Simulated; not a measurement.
HF: geometry relaxation

HF, computed with RKS PBE0-D4/def2-TZVP.

Figures and captions count atoms from 1; the log counts them from 0 in places.

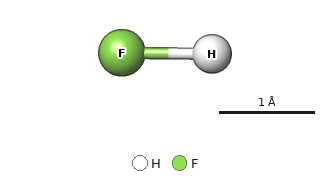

Figure 1. The starting structure (ball-and-stick view, seen on its broad side). Bond lengths as drawn: F–H 0.95 Å.

Input
```yaml
crystal:
  periodic: [false, false, false]
  atoms:
    - {symbol: H, position_ang: [1.542798, 0.002209, 0.238292]}
    - {symbol: F, position_ang: [1.652806, 0.200733, 1.164472]}
basis:
  gaussian: {orbitals: def2-TZVP}
hamiltonian: {xc: pbe0, dispersion: d4}
relax: {f_tol: 0.005, max_steps: 200}
```

Hardware: 8 threads of Intel Xeon, 31 GiB of memory available, shared host.

Launch command:
```bash
dft run in.yaml --threads 8 --pin off --events-out ev --progress --plain --max-ram 19148MiB
```

Output
```
Functional definition: PBE0
  name "PBE0"
  cite "Adamo & Barone, J. Chem. Phys. 110, 6158 (1999) doi:10.1063/1.478522"
  cite "Perdew, Burke & Ernzerhof, Phys. Rev. Lett. 77, 3865 (1996) doi:10.1103/PhysRevLett.77.3865"
  parent pbe
  parameter a = 0.25
  parameter kappa = 0.804
  parameter beta = 0.06672455060314922
  exchange = (1 - a)*pbe_x(kappa = kappa, mu = beta*pi^2/3) + a*exact_x
  correlation = pbe_c(beta = beta)
200 factors; their error is unknown
mean field evaluation 1: about -2730.3830 eV, gradient 3.1e1 eV
mean field evaluation 2: about -2728.9875 eV, gradient 4.6e1 eV
mean field evaluation 4: about -2731.7576 eV, gradient 1.4e-1 eV
mean field evaluation 8: about -2731.7702 eV, gradient 1.3e-3 eV
mean field -2731.77018170 eV, -100.3907025171 hartree, gradient 7.2e-6 eV, S^2 0.000000; 0 other end points of the search recorded, 0 dependent functions left out
the calculation of the forces begins
reference -2731.77019060 eV, -100.3907028443 hartree; 5, 5 occupied and 32, 32 virtual orbitals, 200 factors
relax step   1: F+E_penalty+E_count = -2731.77170596 eV  Δ(F+E_penalty+E_count) = +0.000e0 eV  max|allowed force component| = 1.753e0 eV/Å  Δτ_max = 0.0000 Å  (21 SCF iters, accepted)
these checks for a lower state are left out or cut short: starts, cluster_reference, orbital_swaps, neighbouring_geometries, increment
200 factors; their error is unknown
mean field evaluation 16: about -2731.8000 eV, gradient 1.9e-1 eV
mean field -2731.80003755 eV, -100.3917996995 hartree, gradient 2.5e-5 eV, S^2 0.000000; 0 other end points of the search recorded, 0 dependent functions left out
the calculation of the forces begins
reference -2731.80004610 eV, -100.3918000136 hartree; 5, 5 occupied and 32, 32 virtual orbitals, 200 factors
relax step   2: F+E_penalty+E_count = -2731.80155329 eV  Δ(F+E_penalty+E_count) = -2.985e-2 eV  max|allowed force component| = 4.283e-1 eV/Å  Δτ_max = 0.0130 Å  (24 SCF iters, accepted)
these checks for a lower state are left out or cut short: starts, cluster_reference, orbital_swaps, neighbouring_geometries, increment
200 factors; their error is unknown
mean field -2731.80168628 eV, -100.3918602891 hartree, gradient 2.5e-5 eV, S^2 0.000000; 0 other end points of the search recorded, 0 dependent functions left out
the calculation of the forces begins
reference -2731.80169471 eV, -100.3918605988 hartree; 5, 5 occupied and 32, 32 virtual orbitals, 200 factors
relax step   3: F+E_penalty+E_count = -2731.80319935 eV  Δ(F+E_penalty+E_count) = -1.646e-3 eV  max|allowed force component| = 3.998e-2 eV/Å  Δτ_max = 0.0041 Å  (25 SCF iters, accepted)
these checks for a lower state are left out or cut short: starts, cluster_reference, orbital_swaps, neighbouring_geometries, increment
200 factors; their error is unknown
mean field evaluation 32: about -2731.8017 eV, gradient 1.9e-1 eV
mean field -2731.80169142 eV, -100.3918604780 hartree, gradient 2.5e-5 eV, S^2 0.000000; 0 other end points of the search recorded, 0 dependent functions left out
the calculation of the forces begins
reference -2731.80169986 eV, -100.3918607883 hartree; 5, 5 occupied and 32, 32 virtual orbitals, 200 factors
relax step   4: F+E_penalty+E_count = -2731.80320489 eV  Δ(F+E_penalty+E_count) = -5.534e-6 eV  max|allowed force component| = 3.093e-2 eV/Å  Δτ_max = 0.0006 Å  (25 SCF iters, accepted)
these checks for a lower state are left out or cut short: starts, cluster_reference, orbital_swaps, neighbouring_geometries, increment
200 factors; their error is unknown
mean field -2731.80169997 eV, -100.3918607921 hartree, gradient 2.5e-5 eV, S^2 0.000000; 0 other end points of the search recorded, 0 dependent functions left out
the calculation of the forces begins
reference -2731.80170840 eV, -100.3918611022 hartree; 5, 5 occupied and 32, 32 virtual orbitals, 200 factors
relax step   5: F+E_penalty+E_count = -2731.80321326 eV  Δ(F+E_penalty+E_count) = -8.376e-6 eV  max|allowed force component| = 2.912e-5 eV/Å  Δτ_max = 0.0003 Å  (24 SCF iters, accepted)
200 factors; their error is unknown
mean field evaluation 64: about -2731.8017 eV, gradient 6.9e-6 eV
```

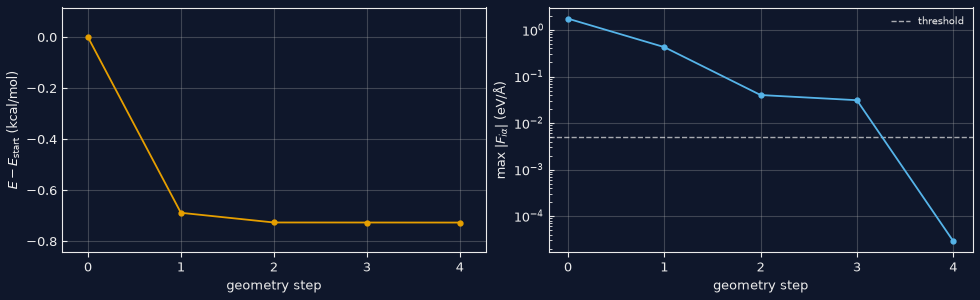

Figure 2. Progress of the relaxation, step by step (the first geometry is step 0 here and step 1 in the log).

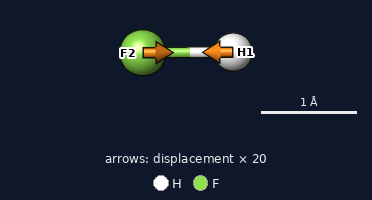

Figure 3. The starting structure with the displacements as orange arrows, magnified 20 times (ball-and-stick view, seen at a tilt). The two geometries are laid on each other by the best rigid fit. The largest moves after the best rigid fit, 0.017 Å, are those of H1 and F2. Largest moves by element: F 0.017 Å, H 0.017 Å. Distances before and after: H1–F2 0.954 → 0.920 Å. Over 4 geometry steps the energy falls by 0.73 kcal/mol. Largest force component: 1.8 eV/Å at the start, under 0.0001 eV/Å at the end. (Atoms are counted from 1 in the order of the input.)

```
mean field -2731.80169997 eV, -100.3918607921 hartree, gradient 2.5e-5 eV, S^2 0.000000; 1 other end points of the search recorded, 0 dependent functions left out
the calculation of the forces begins
reference -2731.80170840 eV, -100.3918611022 hartree; 5, 5 occupied and 32, 32 virtual orbitals, 200 factors
Total energy: -2731.80322170 eV, -100.3919167147 hartree
Atom 0 at     1.544732     0.005699     0.254575 Å, force     0.000003     0.000006     0.000029 eV/Å
Atom 1 at     1.650872     0.197243     1.148189 Å, force    -0.000003    -0.000006    -0.000029 eV/Å
Dipole moment:    -0.046240    -0.083447    -0.389306 e Å
```

Trajectory as extended XYZ (Å, eV, eV/Å), 5 frames, from step=1 to step=5
```
2
Properties=species:S:1:pos:R:3:forces:R:3 step=1 energy=-2731.77171
H     1.5428    0.0022    0.2383    0.2083   0.3758   1.7535
F     1.6528    0.2007    1.1645   -0.2083  -0.3758  -1.7535
2
Properties=species:S:1:pos:R:3:forces:R:3 step=2 energy=-2731.80155
H     1.5443    0.0049    0.2510    0.0509   0.0918   0.4283
F     1.6513    0.1980    1.1518   -0.0509  -0.0918  -0.4283
2
Properties=species:S:1:pos:R:3:forces:R:3 step=3 energy=-2731.80320
H     1.5448    0.0058    0.2549   -0.0047  -0.0086  -0.0400
F     1.6508    0.1972    1.1479    0.0047   0.0086   0.0400
2
Properties=species:S:1:pos:R:3:forces:R:3 step=4 energy=-2731.80321
H     1.5447    0.0056    0.2543    0.0037   0.0066   0.0309
F     1.6509    0.1973    1.1484   -0.0037  -0.0066  -0.0309
2
Properties=species:S:1:pos:R:3:forces:R:3 step=5 energy=-2731.80321
H     1.5447    0.0057    0.2546    0.0000   0.0000   0.0000
F     1.6509    0.1972    1.1482    0.0000   0.0000   0.0000
```

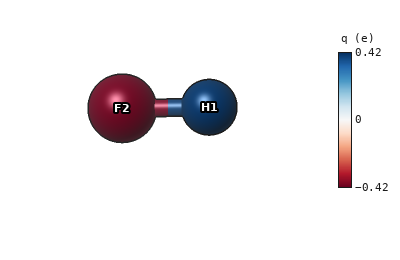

Figure 4. Mulliken charges, as the colour of each atom (ball-and-stick view, seen on its broad side; atoms are numbered from 1 in the order of the input; Mulliken charges depend strongly on the basis). By element: H +0.40 and F −0.40 e.

Key numbers

```tsv
quantity	value
outcome	converged
total energy	−2731.8032 eV
mean-field energy	−2731.8017 eV
dispersion energy	−0.0015 eV
SCF solution under orbital rotations	stable
largest force (length of the vector) at the end	under 0.001 eV/Å
dipole moment	1.93 D
peak memory	0.45 GiB
```

The PBE0-D4/def2-TZVP relaxation behind this (2 atoms in its input) took 0.45 s (wall time) on 8 threads of Intel Xeon Platinum 8488C. The machine was shared, and the program was a development build.
